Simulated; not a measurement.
ZnPt: single-point calculation

The run: single-point calculation of ZnPt (P4/mmm, 2 atoms in the cell). Method and program: DFT r2SCAN, scalar-relativistic, plane waves, PAW, no spin polarisation.

The structure derives from an entry of the Crystallography Open Database. It belongs to a series of runs on one base structure; here: strain +0.080 along x and y, -0.040 along z, atoms carried along. Figures and captions count atoms from 1; the log counts them from 0 in places.

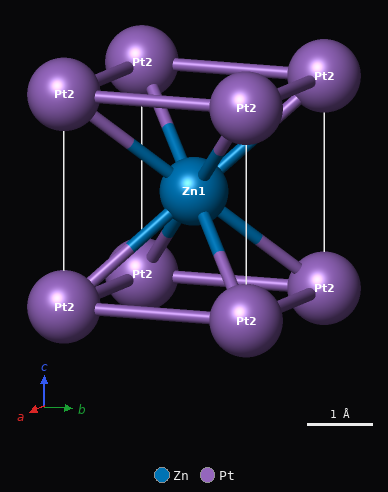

Fig. 1: The structure (ball-and-stick view of the cell of the calculation, seen slightly off an axis; atoms are numbered from 1 in the order of the input). An atom can appear more than once, as a periodic image.

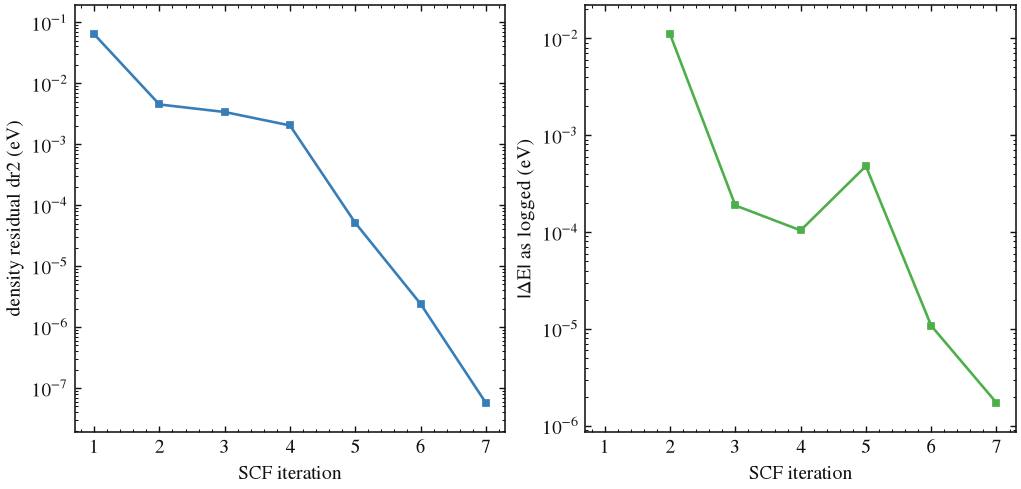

Fig. 2: Convergence of the self-consistent field: density residual dr2 and size of the energy change against the SCF iteration. The residual falls at every step.

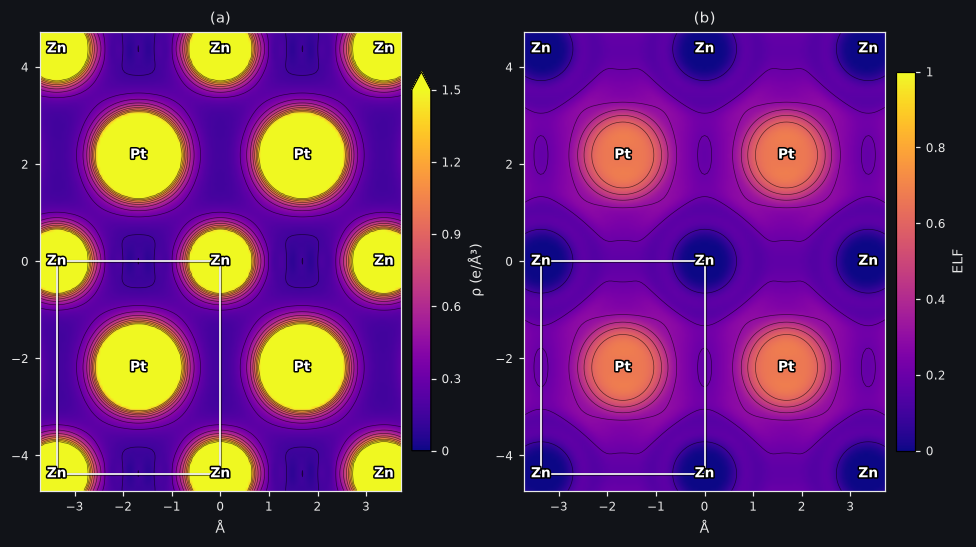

Fig. 3: (a) valence pseudo-density; (b) electron localisation function on the (11̄0) plane of the conventional cell. Zn–Pt (2.76 Å): ρ at the midpoint is about 0.28 e/Å³, with its minimum of 0.25 e/Å³ about 1.2 Å from Zn; the ELF is about 0.30 at the midpoint (no shared electron pair). Away from the nuclei the density in this plane falls to 0.09 e/Å³ at its lowest. The strong features right at Pt lie inside the PAW spheres (semicore, d or f shells) and say nothing about bonding. The fields are those of the smooth PAW valence density.

These pictures come from the run below.

### Input
```yaml
crystal:
  lattice:
    - [3.09312, 0.0, 0.0]
    - [0.0, 3.09312, 0.0]
    - [0.0, 0.0, 3.3696]
  atoms:
    - { symbol: Zn, position: [0.5, 0.5, 0.5] }
    - { symbol: Pt, position: [0.0, 0.0, 0.0] }
basis:
  ecutwfc: 500
kpoints:
  mp_grid: { grid: [16, 16, 14] }
hamiltonian:
  xc: r2scan
scf:
  occupations: { method: gaussian, width: 0.15 }
output:
  forces: true
  stress: true
  eigenvalues: true
  write_density: true
  write_potential: true
  elf: true
  volumetric_format: npy
```

Command:
```bash
dft run input.yaml --threads 1 --pin off --max-ram 2560MiB --backend cpu --events-out ev --progress --plain --runs-dir out
```

### Log
```
Engine: dft, aarch64-unknown-linux-gnu
Pseudopotentials: kind: paw
Pseudopotential: Zn, paw, valence charge 12, recommended cutoff 500 eV (meta_gga), Zn.paw
Pseudopotential: Pt, paw, valence charge 18, recommended cutoff 500 eV (meta_gga), Pt.paw
Functional definition: r2SCAN
  parameter k0 = 0.174
  parameter k1 = 0.065
  parameter a1 = 4.9479
  exchange = r2scan_x(k0 = k0, k1 = k1, a1 = a1)
  correlation = r2scan_c
Crystal: 2 atoms, lattice volume = 32.238 Å³
Basis set: ecut = 500 eV, 813 PW (Γ), exchange–correlation on 96×96×100 points (64 copies of the dense FFT grid, shifted against one another)
Bands: 19, of which v1, the nominal top of the filled ones, is band 15 counted from 1 (14 counted from 0)
Symmetry: 16 space group operations
Space group: P4/mmm (ITA 123), of the structure as read, at distance tolerance 3.2e-5 Å
k-points: 360 of 3584
Non-local potential: Zn, projectors of the file, l = 0: 2, l = 1: 2, l = 2: 3, l = 3: 1
Non-local potential: Pt, projectors of the file, l = 0: 3, l = 1: 2, l = 2: 2, l = 3: 1
PAW form: soft (Blöchl's): semilocal exchange-correlation on the pseudo side does not see the compensation charge
PAW frozen core: Zn, regenerated for the run's functional (the file was generated under x = pbe(κ = 0.804, μ = 0.2195149727645171), c = pbe(β = 0.06672455060314922))
PAW frozen core: Pt, regenerated for the run's functional (the file was generated under x = pbe(κ = 0.804, μ = 0.2195149727645171), c = pbe(β = 0.06672455060314922))
PAW one-centre angular grid: Zn, 590 points (default); XC on 261 of its mesh's 2673 points in the sphere
PAW one-centre angular grid: Pt, 590 points (default); XC on 160 Gauss nodes
Initial density: superposition of atomic densities (neutral atoms: chi_scale 0, normalization atom), corrected by the library's trained network
Initial wavefunctions: pseudopotential atomic-orbital guess
Functional: x = r2scan, c = r2scan; τ floored in thin density (d = 2e-4 eV/Å³)
SCF iter   1: F=—  HF=-15863.420530 eV  |F-HF|=—  |Δ(HF+E_count)|=         —  Δρ=1.86e-2  dr2=6.37e-2  dr2_τ=6.88e-3  ethr=1.77e-3  ⟨swp⟩=5.0  Hψ=29571  notcnv=0
preconditioner: auto → none  [metal: Δε(μ)=0.009 eV  Ē_g=11.437 eV  σ=0.150 eV  W_gap=0.04  n_scr=6 (ndim 8)  ℏωp=30.7 eV  f_vac=0.000  D(μ)=0.53/eV (n_scr^D=0)  sad-step TF]
SCF iter   2: F=—  HF=-15863.409570 eV  |F-HF|=—  |Δ(HF+E_count)|=   1.10e-2  Δρ=5.30e-3  dr2=4.48e-3  dr2_τ=9.53e-4  ethr=2.12e-4  ⟨swp⟩=2.0  Hψ=14976  notcnv=0  defer=23
SCF iter   3: F=—  HF=-15863.409382 eV  |F-HF|=—  |Δ(HF+E_count)|=   1.88e-4  Δρ=4.24e-3  dr2=3.37e-3  dr2_τ=3.27e-4  ethr=1.49e-5  ⟨swp⟩=2.0  Hψ=11146  notcnv=0  defer=23
SCF iter   4: F=—  HF=-15863.409278 eV  |F-HF|=—  |Δ(HF+E_count)|=   1.04e-4  Δρ=2.05e-3  dr2=2.03e-3  dr2_τ=2.85e-4  ethr=1.12e-5  ⟨swp⟩=2.0  Hψ=10579  notcnv=0  defer=23
SCF iter   5: F=—  HF=-15863.408799 eV  |F-HF|=—  |Δ(HF+E_count)|=   4.79e-4  Δρ=4.12e-4  dr2=5.13e-5  dr2_τ=1.10e-6  ethr=6.78e-6  ⟨swp⟩=1.1  Hψ=9820  notcnv=0  defer=25
SCF iter   6: F=—  HF=-15863.408810 eV  |F-HF|=—  |Δ(HF+E_count)|=   1.08e-5  Δρ=1.09e-4  dr2=2.41e-6  dr2_τ=1.62e-7  ethr=1.71e-7  ⟨swp⟩=2.0  Hψ=10853  notcnv=0  defer=25
SCF iter   7: F=-15863.408811 eV  HF=-15863.408811 eV  |F-HF|=2.17e-8  |Δ(HF+E_count)|=   1.73e-6  Δρ=1.58e-5  dr2=5.74e-8  dr2_τ=7.07e-9  ethr=3.33e-10  ⟨swp⟩=7.7  Hψ=49104  notcnv=0
SCF 1 converged in 7 iterations: F = -15863.408811 eV  dr2 = 5.74e-8
  greatest PAW one-centre occupation: 1.000 electrons in one spin orbital (limit 2), on the Pt atom at site 1 (counted from 0), in its partial waves of l = 0
SCF converged after 7 iterations
Free energy (F): -15863.408811 eV
Harris-Foulkes:  -15863.408811 eV  (|F-HF|=2.17e-8)
Internal energy: -15863.403215 eV  (E = F + TS)
E sigma→0 (E₀):  -15863.406013 eV
Entropy (-TS):   -0.005596 eV (-2.798 meV/atom)
Fermi energy:    15.395009 eV
--- Per-component energies (eV) ---
  E_band       = -174.215077
  E_kinetic    = 765.736020
  E_local      = -3231.469600  (includes V_loc(G=0)·N_el)
  E_nonlocal   = 819.589256
  E_hartree    = 1272.340723
  E_xc         = -372.607012
  E_vxc        = -389.493826  (∫ρ·V_xc dr)
  E_paw        = -11329.855842  (= ΣΔE_a)
  E_vpaw       = -707.990590  (= ΣTr[D̂ρ^β])
  E_aug_tail   = 0.000105  (compensation charges beyond the density's cutoff)
  E_vtau       = 24.747752  (kinetic-family band-sum trace: ∫τ·v_τ [+ j·A + Jᵃ·Aᵃ] dr)
  E_ewald      = -3786.722753
  E_core_change = -0.414113  (= ΣΔE_core)
  E_smearing   = -0.005596  (= −TS)
  E_closure    = 0.000000  (closes the sum)
  Σ components = -15863.408811   (vs F -15863.408811, Δ=0.00e0)
--- Forces (eV/Å), atoms counted from 1 ---
  atom   1  Zn     0.00000000    -0.00000000     0.00000000
  atom   2  Pt     0.00000000     0.00000000     0.00000000
  max |Σ_I F_I| component: 4.10e-29 eV/Å
--- Stress (GPa, compression-positive) ---
      -20.572960       0.000000       0.000000
        0.000000     -20.572960       0.000000
        0.000000       0.000000     -14.457623
  P = ⅓ Tr σ = -18.5345 GPa (-185.345 kbar)
--- Band table (eV; the first three rows and the last of 360) ---
  k-point 0: bands = ["-84.7727", "-38.3881", "-38.3881", "-38.3464", "5.5834", "7.7742", "7.7936", "8.3183", "8.3183", "8.4016", "11.3371", "11.6316", "13.7010", "13.7010", "13.8883", "19.8368", "22.3934", "22.3934", "25.1523"]
  k-point 1: bands = ["-84.7727", "-38.3880", "-38.3880", "-38.3478", "5.6665", "7.7860", "7.8109", "8.3191", "8.3191", "8.4049", "11.3285", "11.6357", "13.6401", "13.6401", "13.8846", "19.2763", "22.5547", "22.5547", "25.7826"]
  k-point 2: bands = ["-84.7726", "-38.3877", "-38.3877", "-38.3518", "5.9130", "7.8195", "7.8594", "8.3215", "8.3215", "8.4141", "11.3041", "11.6369", "13.4763", "13.4763", "13.8740", "18.0877", "23.0192", "23.0192", "27.0689"]
  k-point 359: bands = ["-84.7672", "-38.4579", "-38.4579", "-38.3599", "8.0176", "8.0796", "8.0796", "8.5731", "8.6320", "10.3483", "10.5781", "10.5781", "14.3403", "14.8352", "17.7463", "20.1590", "20.1590", "20.4825", "20.9172"]
```

### Results in brief

| quantity | value |
| --- | --- |
| outcome | converged |
| space group (tolerance 0.01 Å) | P4/mmm (123) |
| electrons treated | 30 |
| free energy | −15863.4088 eV |
| Fermi energy | 15.395 eV |
| gap on the k-point mesh | none (metallic) |
| pressure | −18.53 GPa |
| largest force (length of the vector) | under 0.001 eV/Å |
| hardware | 1 thread of Arm Neoverse V1, 24 GiB of memory available, shared host |
| wall time | 36 s |
| peak memory | 0.54 GiB |

### Remarks

Spin–orbit coupling is left out, which matters for Pt. The cell is under a tension of 18.5 GPa at this level, so it is not at its equilibrium volume.
